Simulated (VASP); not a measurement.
# Band structures of ZrS₂ and ZrSe₂

ZrS₂ and ZrSe₂ in one structure type (P3̄m1), both calculated in VASP with the TB-mBJ functional. They differ in one element alone, S and Se, which stand in one column of the periodic table. Each panel has its zero at its own valence-band top.

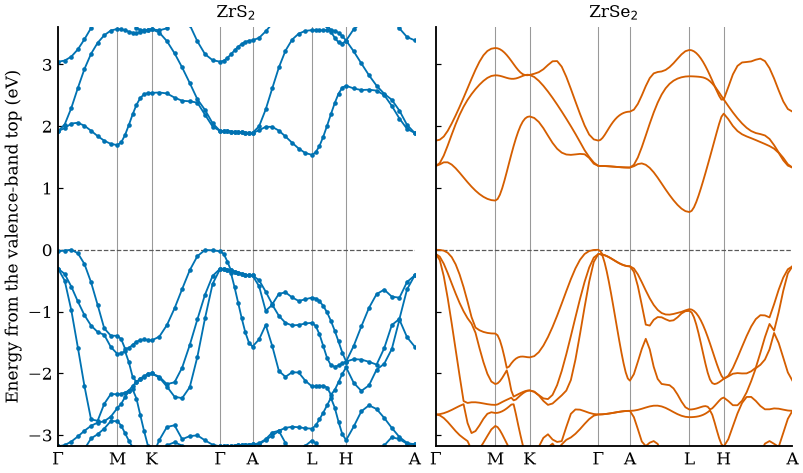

| compound | a (Å) | gap on the path (eV) | kind | valence top | conduction bottom |
| --- | --- | --- | --- | --- | --- |
| ZrS₂ | 3.66 | 1.54 | indirect | between Γ and M (about 22 % of the way from Γ) | L |
| ZrSe₂ | 3.77 | 0.61 | indirect | Γ | L |

From ZrS₂ to ZrSe₂ the gap falls, from 1.54 to 0.61 eV. Both gaps are indirect on this path. Spin–orbit coupling is left out, which matters most for the heaviest of them.

Measured cost of the runs behind these results (VASP, SCF and bands, TB-mBJ, 3 atoms), on shared hosts:

| formula | k-mesh | cutoff | hardware | wall time |
| --- | --- | --- | --- | --- |
| ZrS2 | 8×8×4 | 350 eV | 4 MPI ranks of Intel Xeon 6975P-C (Granite Rapids) | 32 s |
| ZrSe2 | 7×7×4 | 400 eV | 2 MPI ranks of Intel Xeon Platinum 8488C (Sapphire Rapids) | 2.9 min |
